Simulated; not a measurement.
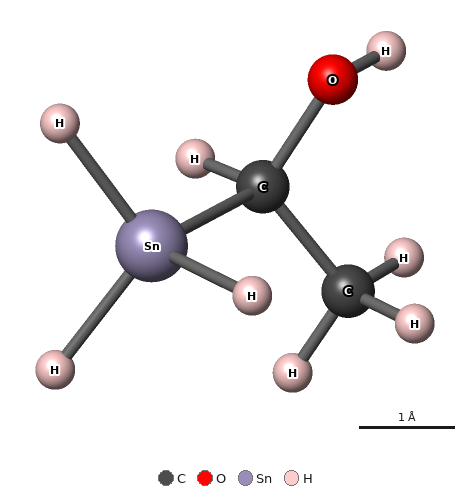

The structure (ball-and-stick view, seen at a tilt). Sticks mark near contacts. Bond lengths as drawn: C–C 1.51 Å, C–H 1.09 to 1.10 Å, C–O 1.42 Å, C–Sn 2.17 Å, H–O 0.96 Å and H–Sn 1.71 Å.

# C₂H₈OSn: single-point calculation

The run: single-point calculation of C₂H₈OSn, SMILES C[CH](O)[SnH3]. Method and program: RKS wB97X-V/def2-TZVPP.

The geometry comes from this level: PBE0-D4/def2-TZVP.

The program's output:
```
Functional definition: wB97X-V
  name "wB97X-V"
  cite "Mardirossian & Head-Gordon, Phys. Chem. Chem. Phys. 16, 9904 (2014) doi:10.1039/C3CP54374A"
  cite "Becke, J. Chem. Phys. 107, 8554 (1997) doi:10.1063/1.475007"
  cite "Vydrov & Van Voorhis, J. Chem. Phys. 133, 244103 (2010) doi:10.1063/1.3521275"
  parameter omega = 0.3/bohr
  parameter cx = 0.167
  parameter cx1 = 0.603
  parameter cx2 = 1.194
  parameter css0 = 0.556
  parameter css1 = -0.257
  parameter cos0 = 1.219
  parameter cos1 = -1.850
  parameter b = 6.0
  parameter c = 0.01
  exchange = spin_sum(e_x_unif_sr(omega)*poly(b97_u_x, 1 - cx, cx1, cx2)) + cx*exact_x_sr(omega) + exact_x_lr(omega)
  correlation = spin_sum(e_c_pw_same_spin*poly(b97_u_same, css0, css1))
      + integral(e_c_pw_opposite_spin*poly(b97_u_opposite, cos0, cos1)) + vv10(b, c)
1415 factors; their error is unknown
357 factors; integrals over basis functions are off by at most 8.1e-6 eV
mean field evaluation 1: about -10077.4853 eV, gradient 4.8e1 eV
mean field evaluation 2: about -10078.6159 eV, gradient 4.4e1 eV
mean field evaluation 4: about -10081.9862 eV, gradient 2.1e0 eV
mean field evaluation 8: about -10082.0019 eV, gradient 3.3e-2 eV
mean field evaluation 16: about -10082.0360 eV, gradient 5.3e-5 eV
mean field -10082.03603698 eV, -370.5079905096 hartree, gradient 5.3e-5 eV, S^2 0.000000; 0 other end points of the search recorded, 0 dependent functions left out
reference -10082.03603437 eV, -370.5079904135 hartree; 25, 25 occupied and 230, 230 virtual orbitals, 1415 factors
Total energy: -10082.03603437 eV, -370.5079904135 hartree
```

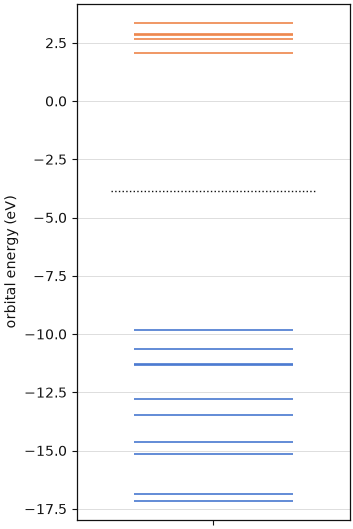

Orbital energies near the frontier; the dotted line parts filled from empty levels, and levels within 0.02 eV of each other stand side by side. Highest filled −9.83 eV, lowest empty 2.08 eV, 11.91 eV apart.

The run was set up as follows.

The input:
```yaml
crystal:
  periodic: [false, false, false]
  atoms:
    - {symbol: C, position_ang: [-0.990944, 1.037495, 0.197208]}
    - {symbol: C, position_ang: [-0.189503, -0.194844, 0.557667]}
    - {symbol: O, position_ang: [0.774321, 0.068216, 1.565349]}
    - {symbol: Sn, position_ang: [0.944976, -0.974773, -1.118709]}
    - {symbol: H, position_ang: [-1.729380, 0.816113, -0.578124]}
    - {symbol: H, position_ang: [-1.538546, 1.414298, 1.071022]}
    - {symbol: H, position_ang: [-0.344190, 1.842045, -0.161601]}
    - {symbol: H, position_ang: [-0.872177, -0.992445, 0.882021]}
    - {symbol: H, position_ang: [0.323127, 0.444549, 2.328625]}
    - {symbol: H, position_ang: [1.985849, 0.248624, -1.698844]}
    - {symbol: H, position_ang: [-0.136697, -1.424940, -2.368301]}
    - {symbol: H, position_ang: [1.850164, -2.339539, -0.642414]}
basis:
  gaussian: {orbitals: def2-TZVPP}
hamiltonian: {xc: {name: wB97X-V}}
output: {orbitals: {seedname: orbitals}}
```

Launch command:
```bash
dft run in.yaml --threads 4 --pin off --events-out ev --progress --plain --max-ram 10444MiB
```

Results in brief:

| quantity | value |
| --- | --- |
| outcome | converged |
| total energy | −10082.0360 eV |
| SCF solution under orbital rotations | stable |
| HOMO | −9.83 eV |
| LUMO | 2.08 eV |
| hardware | 4 threads of Arm Neoverse V2, 23 GiB of memory available, shared host |
| wall time | 7 s (CPU time 25 s) |
| peak memory | 0.78 GiB |
